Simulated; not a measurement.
# The band structure of CsSnI₃

CsSnI₃ (space group Pm3̄m, No. 221), with a = 6.206 Å. The plot shows bands computed with PBE (a plane-wave cutoff of 420 eV and 4 × 4 × 4 k-points). Dots are the computed points. Zero is the top of the valence band.

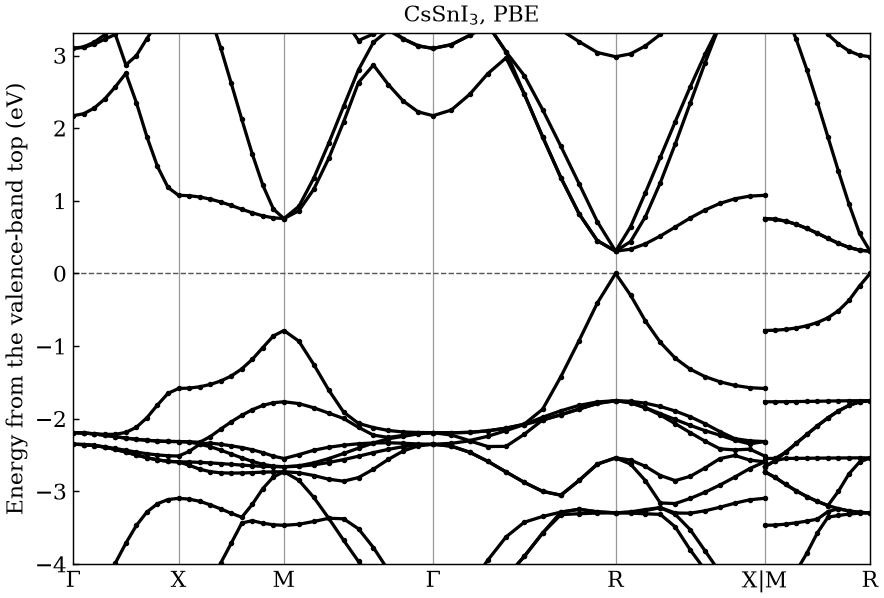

Both band edges lie at R on this path. The smallest gap on the path, 0.31 eV, is a vertical one to within 0.01 eV. No spin–orbit coupling is included, which for I and Sn changes the bands noticeably.

The run (SCF and bands, PBE, CsSnI3, 5 atoms, k-mesh 4×4×4, cutoff 420 eV) took 2.2 s on 4 threads of AMD EPYC 9R45 (Zen 5), shared host.
